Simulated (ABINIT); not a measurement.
# Completion of the band sum in GW: ZrSe2 (P-3m1)

Aim: few bands, with and without a completion of the sum over empty states, for ZrSe2 (P-3m1).

Calculated with ABINIT 10.8.3; PBE and many-body steps on it, plane waves.

## Step 1: The starting structure

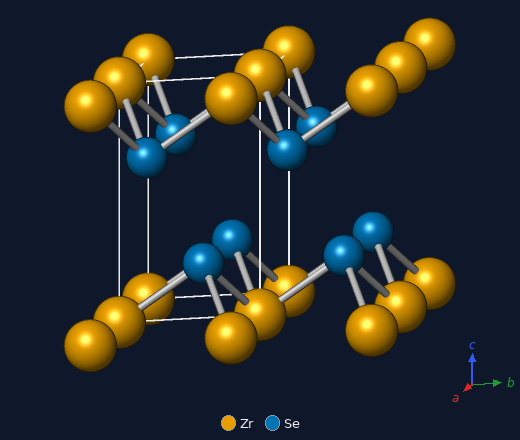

The starting structure, seen slightly off an axis (zirconium orange, selenium blue). 2×2×1 cells are drawn. Bonds to atoms that aren't drawn are left out. Some periodic images of atoms are drawn too.

 The runs that relaxed it are not among those shown.

## Step 2: Empty states on the mesh, 3×3×2 mesh, 255 bands

This step: ABINIT 10.8.3; DFT, PBE, plane waves, norm-conserving pseudopotentials.

The sums over transitions need many empty states on a uniform mesh; this step solves for them.

run.abi

```
acell 3*1.0 Angstrom
rprim 
  3.765999999623 0.000000000087 0.000000000000
  -1.882999999887 3.261451670282 0.000000000000
  0.000000000000 0.000000000000 6.150000000000
ntypat 2
znucl 40 34
natom 3
typat 1 2 2
xred 
  -0.000000000000 -0.000000000000 0.000000000000
  0.666666666667 0.333333333333 0.741954167904
  0.333333333333 0.666666666667 0.258045832096
pp_dirpath "pseudos"
pseudos "Zr.upf, Se.upf"
ecut 39
ngkpt 3 3 2
nshiftk 1
shiftk 0 0 0
kptopt 1
chksymbreak 0
irdden 1
istwfk *1
nband 255
prtvol 0
optdriver 6
gwr_task "HDIAGO"
paral_kgb 0
occopt 1
indata_prefix "in"
outdata_prefix "out"
tmpdata_prefix "tmp"
```

Run with:

```console
OMP_NUM_THREADS=1 mpirun -n 8 abinit run.abi > log
```

Log:

```text
.Version 10.8.3 of ABINIT. v10.8.2 released Aug 2026.

 Symmetries : space group P-3 m 1 (#164); Bravais hP (primitive hexag.)
[... echo of the input left out ...]
== DATASET  1 ==================================================================
-   mpi_nproc: 8, omp_nthreads: 1 (-1 if OMP is not activated)

--- !DatasetInfo
iteration_state: {dtset: 1, }
dimensions: {natom: 3, nkpt: 6, mband: 255, nsppol: 1, nspinor: 1, nspden: 1, mpw: 5958, }
cutoff_energies: {ecut:  39.0, pawecutdg:  -1.0, }
[...]
Indirect band gap semiconductor
 Fundamental gap:     0.472 (eV)
   VBM:     5.361 (eV) at k: [ 0.0000E+00,  0.0000E+00,  0.0000E+00]
   CBM:     5.833 (eV) at k: [ 3.3333E-01,  0.0000E+00,  5.0000E-01]
 Direct gap:         1.017 (eV) at k: [ 0.0000E+00,  0.0000E+00,  0.0000E+00]

== END DATASET(S) ==============================================================
================================================================================

 -outvars: echo values of variables after computation  --------
           etotal      0.0000000000E+00
            nband         255
             nkpt           6
          spgroup         164
 [... the other variables as echoed above ...]

 Calculation completed.
```

Run time: 1.9 min. Hardware: 8 MPI ranks of Arm Neoverse V2, shared host; peak memory 14 GiB.

This step gave:

| Item | Value |
| --- | --- |
| gap | 0.4718 eV |
| k of the valence top | 0, 0, 0 |
| k of the conduction bottom | 0.3333, 0, 0.5 |
| least direct gap | 1.017 eV |
| k points computed | 6 |
| lowest point of the top converged band, above the valence top | 105.7283 eV |

On this mesh the gap is 0.472 eV.

The density comes from a self-consistent run that is not shown.

## Step 3: Screening, 3×3×2 mesh, 247 bands, screening to 190.5 eV

The RPA dielectric matrix is built and inverted for each q.

This step: RPA screening on PBE, plane waves, norm-conserving pseudopotentials.

Changes to run.abi since step 2:

```diff
@@ -21,10 +21,11 @@
 chksymbreak 0
-irdden 1
 istwfk *1
-nband 255
-prtvol 0
-optdriver 6
-gwr_task "HDIAGO"
-paral_kgb 0
 occopt 1
+irdwfk 1
+optdriver 3
+nband 247
+ecuteps 7
+inclvkb 2
+awtr 1
+symchi 1
 indata_prefix "in"
```

Log:

```text
.Version 10.8.3 of ABINIT. v10.8.2 released Aug 2026.

 Symmetries : space group P-3 m 1 (#164); Bravais hP (primitive hexag.)
[... echo of the input left out ...]
== DATASET  1 ==================================================================
-   mpi_nproc: 8, omp_nthreads: 1 (-1 if OMP is not activated)

--- !DatasetInfo
iteration_state: {dtset: 1, }
dimensions: {natom: 3, nkpt: 6, mband: 247, nsppol: 1, nspinor: 1, nspden: 1, mpw: 5958, }
cutoff_energies: {ecut:  39.0, pawecutdg:  -1.0, }
electrons: {nelect:   4.40000000E+01, charge:   0.00000000E+00, occopt:   1.00000000E+00, tsmear:   1.00000000E-02, }

 SCREENING: Calculation of the susceptibility and dielectric matrices

 Based on a program developped by R.W. Godby, V. Olevano, G. Onida, and L. Reining.
 Incorporated in ABINIT by V. Olevano, G.-M. Rignanese, and M. Torrent.
.Using double precision arithmetic ; gwpc =  8

[... cell and pseudopotentials left out ...]
--------------------------------------------------------------------------------

 ==== K-mesh for the wavefunctions ====
 Number of points in the irreducible wedge :     6
[... list of points left out ...]
 Together with 12 symmetry operations and time-reversal symmetry
 yields    18 points in the full Brillouin Zone.

 ==== Q-mesh for the screening function ====
 Number of points in the irreducible wedge :     6
[... list of points left out ...]
 Together with 12 symmetry operations and time-reversal symmetry
 yields    18 points in the full Brillouin Zone.

 setmesh: FFT mesh size selected  =    25x   25x   48
          total number of points  =        30000

 vcoul_init : cutoff-mode = AUXILIARY_FUNCTION
 q-points for optical limit:   1
     1)      0.000010    0.000020    0.000030

- screening: taking advantage of time-reversal symmetry
- Maximum band index for partially occupied states nbvw = 22
- Remaining bands to be divided among processors   nbcw = 225
- Number of bands treated by each node ~28

 Number of electrons calculated from density =   44.0000; Expected =   44.0000
 average of density, n =  0.086316
 r_s =    1.4037
 omega_plasma =   28.3400 [eV]

 calculating chi0 at frequencies [eV] :
  1    0.000000E+00    0.000000E+00
  2    0.000000E+00    2.834004E+01

--------------------------------------------------------------------------------
  q-point number  1        q = ( 0.000000, 0.000000, 0.000000) [r.l.u.]
--------------------------------------------------------------------------------
[... chi0 elements left out ...]
 For q-point:  0.000010 0.000020 0.000030
  dielectric constant =  33.1663
  dielectric constant without local fields =  38.2745

  Average fulfillment of the sum rule on Im[epsilon] for q-point    1 :     80.18  [%]
[... wings left out ...]
  q-point number  2        q = ( 0.333333, 0.000000, 0.000000) [r.l.u.]
--------------------------------------------------------------------------------
[... chi0 elements left out ...]
  Average fulfillment of the sum rule on Im[epsilon] for q-point    2 :     84.30  [%]

 [... 4 further q-points ...]
```

Wall time 36 s (8 MPI ranks); peak memory 2.1 GiB.

Numbers from this step:

| Quantity | Value |
| --- | --- |
| ε∞ with local fields, on this mesh, along the program's q direction | 33.17 |
| the same without local fields | 38.27 |
| plasma frequency | 28.34 eV |
| plane waves in the screening matrix | 451 |

Local fields lower ε∞ by 13 %. On a Γ-centred mesh this coarse the value itself is usually too large, while a short band sum pulls it down.

## Step 4: 247 bands

The self-energy is evaluated for the states that the input lists, and the levels follow from it, in one-shot runs by the linearised quasiparticle equation.

This step: G0W0 on PBE, plane waves, norm-conserving pseudopotentials.

Changes to run.abi since step 3:

```diff
@@ -24,8 +24,17 @@
 irdwfk 1
-optdriver 3
+optdriver 4
 nband 247
+gwcalctyp 0
+ecutsigx 39
+symsigma 1
+nkptgw 2
+kptgw 
+  0.0000000000 0.0000000000 0.0000000000
+  0.3333333333 0.0000000000 0.5000000000
+bdgw 
+  20 24
+  21 24
 ecuteps 7
-inclvkb 2
-awtr 1
-symchi 1
+irdscr 1
+ppmodel 1
 indata_prefix "in"
```

Log:

```text
.Version 10.8.3 of ABINIT. v10.8.2 released Aug 2026.

 Symmetries : space group P-3 m 1 (#164); Bravais hP (primitive hexag.)
[... echo of the input left out ...]
== DATASET  1 ==================================================================
-   mpi_nproc: 8, omp_nthreads: 1 (-1 if OMP is not activated)

--- !DatasetInfo
iteration_state: {dtset: 1, }
dimensions: {natom: 3, nkpt: 6, mband: 247, nsppol: 1, nspinor: 1, nspden: 1, mpw: 5958, }
cutoff_energies: {ecut:  39.0, pawecutdg:  -1.0, }
electrons: {nelect:   4.40000000E+01, charge:   0.00000000E+00, occopt:   1.00000000E+00, tsmear:   1.00000000E-02, }

 SIGMA: Calculation of the GW corrections

 Based on a program developped by R.W. Godby, V. Olevano, G. Onida, and L. Reining.
 Incorporated in ABINIT by V. Olevano, G.-M. Rignanese, and M. Torrent.
.Using double precision arithmetic ; gwpc =  8

[... cell and pseudopotentials left out ...]
--------------------------------------------------------------------------------

 ==== K-mesh for the wavefunctions ====
 Number of points in the irreducible wedge :     6
[... list of points left out ...]
 Together with 12 symmetry operations and time-reversal symmetry
 yields    18 points in the full Brillouin Zone.

 ==== Q-mesh for screening function ====
 Number of points in the irreducible wedge :     6
[... list of points left out ...]
 Together with 12 symmetry operations and time-reversal symmetry
 yields    18 points in the full Brillouin Zone.

 vcoul_init : cutoff-mode = AUXILIARY_FUNCTION
 q-points for optical limit:   1
     1)      0.000010    0.000020    0.000030
 setmesh: FFT mesh size selected  =    36x   36x   72
          total number of points  =        93312

 Number of electrons calculated from density =   44.0000; Expected =   44.0000
 average of density, n =  0.086316
 r_s =    1.4037
 omega_plasma =   28.3400 [eV]

 === KS Band Gaps ===
  >>>> For spin  1
   Minimum direct gap =   1.0175 [eV], located at k-point      :   0.0000  0.0000  0.0000
   Fundamental gap    =   0.4718 [eV], Top of valence bands at :   0.0000  0.0000  0.0000
                                       Bottom of conduction at :   0.3333  0.0000  0.5000
 SIGMA fundamental parameters:
 PLASMON POLE MODEL  1
 number of plane-waves for SigmaX                 5907
 number of plane-waves for SigmaC and W            451
 number of plane-waves for wavefunctions          5907
 number of bands                                   247
 number of independent spin polarizations            1
 number of spinorial components                      1
 number of k-points in IBZ                           6
 number of q-points in IBZ                           6
 number of symmetry operations                      12
 number of k-points in BZ                           18
 number of q-points in BZ                           18
 number of frequencies for dSigma/dE                 9
 frequency step for dSigma/dE [eV]                0.25
 number of omega for Sigma on real axis              0
 max omega for Sigma on real axis  [eV]           0.00
 zcut for avoiding poles [eV]                     0.10

 EPSILON^-1 parameters (SCR file):
 dimension of the eps^-1 matrix on file            451
 dimension of the eps^-1 matrix used               451
 number of plane-waves for wavefunctions          5907
 number of bands                                   247
 number of q-points in IBZ                           6
 number of frequencies                               2
 number of real frequencies                          1
 number of imag frequencies                          1

 matrix elements of self-energy operator (all in [eV])

 Perturbative Calculation

--- !SelfEnergy_ee
iteration_state: {dtset: 1, }
kpoint     : [   0.000,    0.000,    0.000, ]
spin       : 1
KS_gap     :    1.017
QP_gap     :    2.523
Delta_QP_KS:    1.506
data: !SigmaeeData |
     Band     E0 <VxcDFT>   SigX SigC(E0)      Z dSigC/dE  Sig(E)    E-E0       E
       20   5.323 -14.283 -17.553   1.855   0.788  -0.269 -15.398  -1.115   4.207
       21   5.323 -14.283 -17.553   1.855   0.788  -0.269 -15.398  -1.115   4.207
       22   5.361 -14.154 -17.165   1.672   0.787  -0.270 -15.209  -1.054   4.307
       23   6.379 -13.953  -8.204  -5.171   0.781  -0.281 -13.502   0.451   6.830
       24   6.379 -13.953  -8.204  -5.171   0.781  -0.281 -13.502   0.451   6.830

--- !SelfEnergy_ee
iteration_state: {dtset: 1, }
kpoint     : [   0.333,    0.000,    0.500, ]
spin       : 1
KS_gap     :    1.575
QP_gap     :    2.759
Delta_QP_KS:    1.184
data: !SigmaeeData |
     Band     E0 <VxcDFT>   SigX SigC(E0)      Z dSigC/dE  Sig(E)    E-E0       E
       21   4.146 -13.339 -16.552   1.945   0.784  -0.276 -14.333  -0.994   3.152
       22   4.258 -13.675 -16.777   1.856   0.784  -0.275 -14.652  -0.978   3.280
       23   5.833 -13.008  -8.243  -4.502   0.788  -0.269 -12.801   0.206   6.040
       24   7.752 -14.875  -8.837  -5.522   0.766  -0.305 -14.480   0.395   8.147

== END DATASET(S) ==============================================================
================================================================================

 -outvars: echo values of variables after computation  --------
           etotal      0.0000000000E+00
            nband         247
             nkpt           6
          spgroup         164
 [... the other variables as echoed above ...]

 Calculation completed.
```

It took 21 s on 8 MPI ranks; peak memory 2.1 GiB.

This step gave:

```
G0W0 gap on the points computed              : 1.733 eV
starting gap on the mesh                     : 0.4718 eV
k of the valence top                         : 0, 0, 0
k of the conduction bottom                   : 0.3333, 0, 0.5
Z at the valence top                         : 0.787
Z at the conduction bottom                   : 0.788
least direct G0W0 gap on the computed points : 2.523 eV
```

The gap on the mesh goes from 0.47 eV to 1.73 eV, a correction of +1.26 eV.

## Step 5: Screening, 3×3×2 mesh, 42 bands, screening to 190.5 eV

This step: RPA screening on PBE, plane waves, norm-conserving pseudopotentials.

Changes to run.abi since step 4:

```diff
@@ -24,17 +24,8 @@
 irdwfk 1
-optdriver 4
-nband 247
-gwcalctyp 0
-ecutsigx 39
-symsigma 1
-nkptgw 2
-kptgw 
-  0.0000000000 0.0000000000 0.0000000000
-  0.3333333333 0.0000000000 0.5000000000
-bdgw 
-  20 24
-  21 24
+optdriver 3
+nband 42
 ecuteps 7
-irdscr 1
-ppmodel 1
+inclvkb 2
+awtr 1
+symchi 1
 indata_prefix "in"
```

Log:

```text
.Version 10.8.3 of ABINIT. v10.8.2 released Aug 2026.

 Symmetries : space group P-3 m 1 (#164); Bravais hP (primitive hexag.)
[... echo of the input left out ...]
== DATASET  1 ==================================================================
-   mpi_nproc: 8, omp_nthreads: 1 (-1 if OMP is not activated)

--- !DatasetInfo
iteration_state: {dtset: 1, }
dimensions: {natom: 3, nkpt: 6, mband: 42, nsppol: 1, nspinor: 1, nspden: 1, mpw: 5958, }
cutoff_energies: {ecut:  39.0, pawecutdg:  -1.0, }
electrons: {nelect:   4.40000000E+01, charge:   0.00000000E+00, occopt:   1.00000000E+00, tsmear:   1.00000000E-02, }

 SCREENING: Calculation of the susceptibility and dielectric matrices

 Based on a program developped by R.W. Godby, V. Olevano, G. Onida, and L. Reining.
 Incorporated in ABINIT by V. Olevano, G.-M. Rignanese, and M. Torrent.
.Using double precision arithmetic ; gwpc =  8

[... cell and pseudopotentials left out ...]
--------------------------------------------------------------------------------

 ==== K-mesh for the wavefunctions ====
 Number of points in the irreducible wedge :     6
[... list of points left out ...]
 Together with 12 symmetry operations and time-reversal symmetry
 yields    18 points in the full Brillouin Zone.

 ==== Q-mesh for the screening function ====
 Number of points in the irreducible wedge :     6
[... list of points left out ...]
 Together with 12 symmetry operations and time-reversal symmetry
 yields    18 points in the full Brillouin Zone.

 setmesh: FFT mesh size selected  =    25x   25x   48
          total number of points  =        30000

 vcoul_init : cutoff-mode = AUXILIARY_FUNCTION
 q-points for optical limit:   1
     1)      0.000010    0.000020    0.000030

- screening: taking advantage of time-reversal symmetry
- Maximum band index for partially occupied states nbvw = 22
- Remaining bands to be divided among processors   nbcw = 20
- Number of bands treated by each node ~2

 Number of electrons calculated from density =   44.0000; Expected =   44.0000
 average of density, n =  0.086316
 r_s =    1.4037
 omega_plasma =   28.3400 [eV]

 calculating chi0 at frequencies [eV] :
  1    0.000000E+00    0.000000E+00
  2    0.000000E+00    2.834004E+01

--------------------------------------------------------------------------------
  q-point number  1        q = ( 0.000000, 0.000000, 0.000000) [r.l.u.]
--------------------------------------------------------------------------------
[... chi0 elements left out ...]
 For q-point:  0.000010 0.000020 0.000030
  dielectric constant =  32.6676
  dielectric constant without local fields =  38.2150

  Average fulfillment of the sum rule on Im[epsilon] for q-point    1 :     27.50  [%]
[... wings left out ...]
  q-point number  2        q = ( 0.333333, 0.000000, 0.000000) [r.l.u.]
--------------------------------------------------------------------------------
[... chi0 elements left out ...]
  Average fulfillment of the sum rule on Im[epsilon] for q-point    2 :     34.60  [%]

 [... 4 further q-points ...]
```

Wall time 6.3 s (8 MPI ranks); peak memory 1.4 GiB.

Numbers from this step:

* ε∞ with local fields, on this mesh, along the program's q direction: 32.67
* the same without local fields: 38.22
* plasma frequency: 28.34 eV
* plane waves in the screening matrix: 451

(Part 1 of 2 ends here.)

[Paths, hosts, dates, memory and timing lines, banners, echoed tables and standing remarks are left out of the program output.]

[Logs are printed without paths, hosts, clocks, repeated set-up lines and the standing remarks that a program may print on its own settings, such as how far it seeks lower states.]

[Runs of the session that timed out or met a known fault of the program may be left out.]

[Hosts, paths, dates, database ids (printed as entryN), source tags and the programs' standing remarks are cut or masked in the printed files.]

[G0W0 gaps are taken among the corrected bands and points alone; a level outside them can change the order at an edge.]

[Where the unnamed code stands beside ABINIT at settings called matched, ABINIT's density can come from a denser mesh and the files from another edition; pairs whose starting gaps differed by over 0.03 eV were left out, so agreement reads better than it is.]
